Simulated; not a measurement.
## SiHF2 (charge +1): geometry relaxation

- system: SiHF2, charge +1
- method: RKS PBE0-D4/def2-TZVP

Figures and captions count atoms from 1; the log counts them from 0 in places.

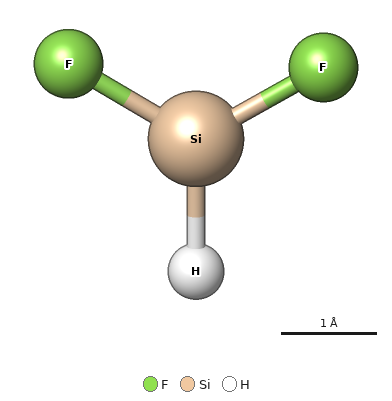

The starting structure (ball-and-stick view, seen at a tilt).

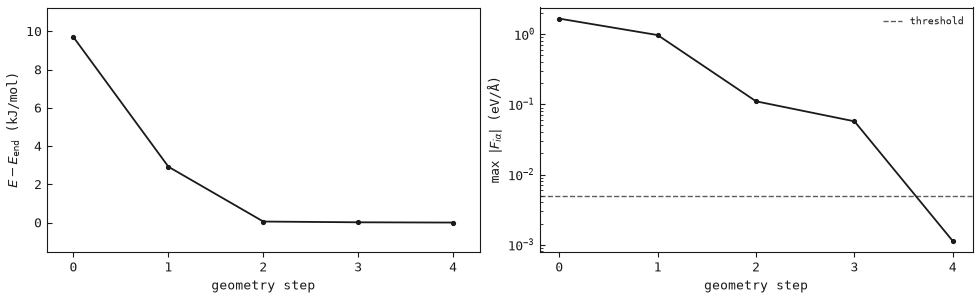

Progress of the relaxation, step by step (the first geometry is step 0 here and step 1 in the log).

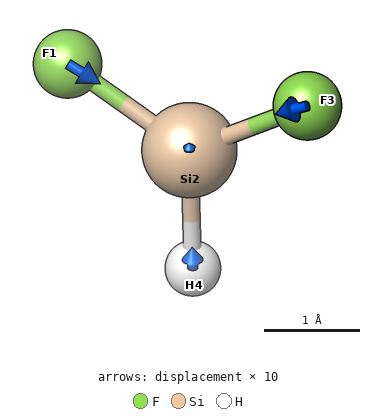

The starting structure with the displacements as blue arrows, magnified 10 times (ball-and-stick view, seen at a tilt). The two geometries are laid on each other by the best rigid fit. After 4 geometry steps the energy has fallen by 9.69 kJ/mol. The largest force component goes from 1.7 to 0.0011 eV/Å. The largest moves after the best rigid fit, 0.042 Å, are those of F1 and F3. Largest moves by element: F 0.042 Å, H 0.027 Å, Si 0.010 Å. Distances before and after: F1–Si2 1.572 → 1.525 Å, Si2–H4 1.479 → 1.461 Å. (Atoms are counted from 1 in the order of the input.)

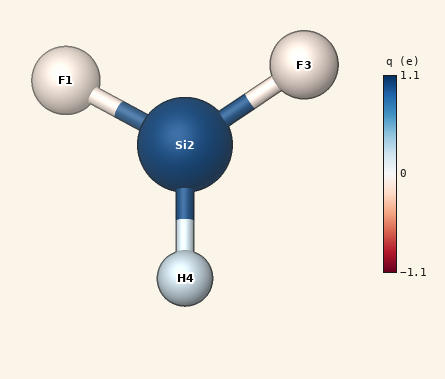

Mulliken charges, as the colour of each atom (ball-and-stick view, seen at a tilt; atoms are numbered from 1 in the order of the input). By element: F −0.11, Si +1.01 and H +0.20 e.

These pictures come from the run below.

Input file:
```yaml
crystal:
  periodic: [false, false, false]
  atoms:
    - {symbol: F, position_ang: [1.291838, 0.290359, -0.809791]}
    - {symbol: Si, position_ang: [-0.004057, -0.033880, 0.018842]}
    - {symbol: F, position_ang: [-1.130859, 1.061609, 0.055358]}
    - {symbol: H, position_ang: [-0.156922, -1.318088, 0.735592]}
basis:
  gaussian: {orbitals: def2-TZVP}
total_charge: 1
hamiltonian: {xc: pbe0, dispersion: d4}
relax: {f_tol: 0.005, max_steps: 200}
```

Launched with:
```bash
dft run in.yaml --threads 2 --pin off --events-out ev --progress --plain --max-ram 4352MiB
```

Output:
```
Functional definition: PBE0
  name "PBE0"
  cite "Adamo & Barone, J. Chem. Phys. 110, 6158 (1999) doi:10.1063/1.478522"
  cite "Perdew, Burke & Ernzerhof, Phys. Rev. Lett. 77, 3865 (1996) doi:10.1103/PhysRevLett.77.3865"
  parent pbe
  parameter a = 0.25
  parameter kappa = 0.804
  parameter beta = 0.06672455060314922
  exchange = (1 - a)*pbe_x(kappa = kappa, mu = beta*pi^2/3) + a*exact_x
  correlation = pbe_c(beta = beta)
624 factors; their error is unknown
mean field evaluation 1: about -13302.7424 eV, gradient 9.5e1 eV
mean field evaluation 2: about -13260.2985 eV, gradient 1.9e2 eV
mean field evaluation 4: about -13315.0954 eV, gradient 2.6e0 eV
mean field evaluation 8: about -13315.1593 eV, gradient 1.8e-2 eV
mean field evaluation 16: about -13315.1593 eV, gradient 4.1e-6 eV
mean field -13315.15925766 eV, -489.3230773797 hartree, gradient 4.1e-6 eV, S^2 0.000000; 0 other end points of the search recorded, 0 dependent functions left out
the calculation of the forces begins
reference -13315.15927710 eV, -489.3230780943 hartree; 16, 16 occupied and 89, 89 virtual orbitals, 624 factors
relax step   1: F+E_penalty+E_count = -13315.18960284 eV  Δ(F+E_penalty+E_count) = +0.000e0 eV  max|allowed force component| = 1.664e0 eV/Å  Δτ_max = 0.0000 Å  (26 SCF iters, accepted)
these checks for a lower state are left out or cut short: starts, cluster_reference, orbital_swaps, neighbouring_geometries, increment
624 factors; their error is unknown
mean field -13315.22940578 eV, -489.3256552758 hartree, gradient 1.9e-5 eV, S^2 0.000000; 0 other end points of the search recorded, 0 dependent functions left out
the calculation of the forces begins
reference -13315.22942508 eV, -489.3256559851 hartree; 16, 16 occupied and 89, 89 virtual orbitals, 624 factors
relax step   2: F+E_penalty+E_count = -13315.25981961 eV  Δ(F+E_penalty+E_count) = -7.022e-2 eV  max|allowed force component| = 9.695e-1 eV/Å  Δτ_max = 0.0202 Å  (26 SCF iters, accepted)
these checks for a lower state are left out or cut short: starts, cluster_reference, orbital_swaps, neighbouring_geometries, increment
624 factors; their error is unknown
mean field evaluation 32: about -13315.2590 eV, gradient 2.1e-5 eV
mean field -13315.25901651 eV, -489.3267434499 hartree, gradient 2.1e-5 eV, S^2 0.000000; 0 other end points of the search recorded, 0 dependent functions left out
the calculation of the forces begins
reference -13315.25903565 eV, -489.3267441532 hartree; 16, 16 occupied and 89, 89 virtual orbitals, 624 factors
relax step   3: F+E_penalty+E_count = -13315.28951184 eV  Δ(F+E_penalty+E_count) = -2.969e-2 eV  max|allowed force component| = 1.104e-1 eV/Å  Δτ_max = 0.0251 Å  (26 SCF iters, accepted)
these checks for a lower state are left out or cut short: starts, cluster_reference, orbital_swaps, neighbouring_geometries, increment
624 factors; their error is unknown
mean field -13315.25944131 eV, -489.3267590611 hartree, gradient 1.7e-5 eV, S^2 0.000000; 0 other end points of the search recorded, 0 dependent functions left out
the calculation of the forces begins
reference -13315.25946048 eV, -489.3267597656 hartree; 16, 16 occupied and 89, 89 virtual orbitals, 624 factors
relax step   4: F+E_penalty+E_count = -13315.28992254 eV  Δ(F+E_penalty+E_count) = -4.107e-4 eV  max|allowed force component| = 5.726e-2 eV/Å  Δτ_max = 0.0077 Å  (26 SCF iters, accepted)
these checks for a lower state are left out or cut short: starts, cluster_reference, orbital_swaps, neighbouring_geometries, increment
624 factors; their error is unknown
mean field -13315.25957812 eV, -489.3267640887 hartree, gradient 1.7e-5 eV, S^2 0.000000; 0 other end points of the search recorded, 0 dependent functions left out
the calculation of the forces begins
reference -13315.25959728 eV, -489.3267647928 hartree; 16, 16 occupied and 89, 89 virtual orbitals, 624 factors
relax step   5: F+E_penalty+E_count = -13315.29006314 eV  Δ(F+E_penalty+E_count) = -1.406e-4 eV  max|allowed force component| = 1.125e-3 eV/Å  Δτ_max = 0.0033 Å  (26 SCF iters, accepted)
624 factors; their error is unknown
mean field evaluation 64: about -13315.2596 eV, gradient 3.3e-6 eV
mean field -13315.25957812 eV, -489.3267640887 hartree, gradient 1.5e-5 eV, S^2 0.000000; 1 other end points of the search recorded, 0 dependent functions left out
the calculation of the forces begins
reference -13315.25959728 eV, -489.3267647928 hartree; 16, 16 occupied and 89, 89 virtual orbitals, 624 factors
Total energy: -13315.29008230 eV, -489.3278850966 hartree
Atom 0 at     1.256088     0.285158    -0.788967 Å, force    -0.001125     0.000101     0.000518 eV/Å
Atom 1 at    -0.003043    -0.025566     0.014269 Å, force     0.000114     0.000869    -0.000455 eV/Å
Atom 2 at    -1.099017     1.034891     0.052045 Å, force     0.001059    -0.000594    -0.000262 eV/Å
Atom 3 at    -0.154028    -1.294483     0.722654 Å, force    -0.000049    -0.000376     0.000199 eV/Å
Dipole moment:    -0.069192    -0.581488     0.324614 e Å
```

Trajectory as extended XYZ (Å, eV, eV/Å), 5 frames, from step=1 to step=5:
```
4
Properties=species:S:1:pos:R:3:forces:R:3 step=1 energy=-13315.18960
F     1.2918    0.2904   -0.8098   -1.6640  -0.4012   1.0563
Si   -0.0041   -0.0339    0.0188    0.1823   1.5286  -0.8523
F    -1.1309    1.0616    0.0554    1.4503  -1.3926  -0.0558
H    -0.1569   -1.3181    0.7356    0.0315   0.2652  -0.1482
4
Properties=species:S:1:pos:R:3:forces:R:3 step=2 energy=-13315.25982
F     1.2743    0.2884   -0.7999   -0.9549  -0.2402   0.6126
Si   -0.0037   -0.0318    0.0180    0.1143   0.9695  -0.5443
F    -1.1151    1.0490    0.0534    0.8309  -0.8087  -0.0251
H    -0.1555   -1.3056    0.7285    0.0098   0.0793  -0.0433
4
Properties=species:S:1:pos:R:3:forces:R:3 step=3 energy=-13315.28951
F     1.2529    0.2879   -0.7867    0.1095   0.0034  -0.0748
Si   -0.0051   -0.0286    0.0112    0.0089  -0.0572   0.0758
F    -1.0943    1.0351    0.0515   -0.1104   0.0734   0.0037
H    -0.1535   -1.2944    0.7240   -0.0079  -0.0196  -0.0047
4
Properties=species:S:1:pos:R:3:forces:R:3 step=4 energy=-13315.28992
F     1.2582    0.2827   -0.7889   -0.0084   0.0209  -0.0061
Si   -0.0028   -0.0233    0.0130   -0.0068  -0.0573   0.0321
F    -1.1016    1.0339    0.0538    0.0125   0.0142  -0.0136
H    -0.1539   -1.2933    0.7221    0.0026   0.0222  -0.0124
4
Properties=species:S:1:pos:R:3:forces:R:3 step=5 energy=-13315.29006
F     1.2561    0.2852   -0.7890   -0.0011   0.0001   0.0005
Si   -0.0030   -0.0256    0.0143    0.0001   0.0009  -0.0005
F    -1.0990    1.0349    0.0520    0.0011  -0.0006  -0.0003
H    -0.1540   -1.2945    0.7227    0.0000  -0.0004   0.0002
```

Summary:

```json
{"quantity": "outcome", "value": "converged"}
{"quantity": "total energy", "value": "−13315.2901 eV"}
{"quantity": "mean-field energy", "value": "−13315.2596 eV"}
{"quantity": "dispersion energy", "value": "−0.0305 eV"}
{"quantity": "SCF solution under orbital rotations", "value": "stable"}
{"quantity": "largest force (length of the vector) at the end", "value": "0.001 eV/Å"}
{"quantity": "hardware", "value": "2 threads of Arm Neoverse V1, 23 GiB of memory available, shared host"}
{"quantity": "wall time", "value": "6 s (CPU time 11 s)"}
{"quantity": "peak memory", "value": "0.15 GiB"}
```
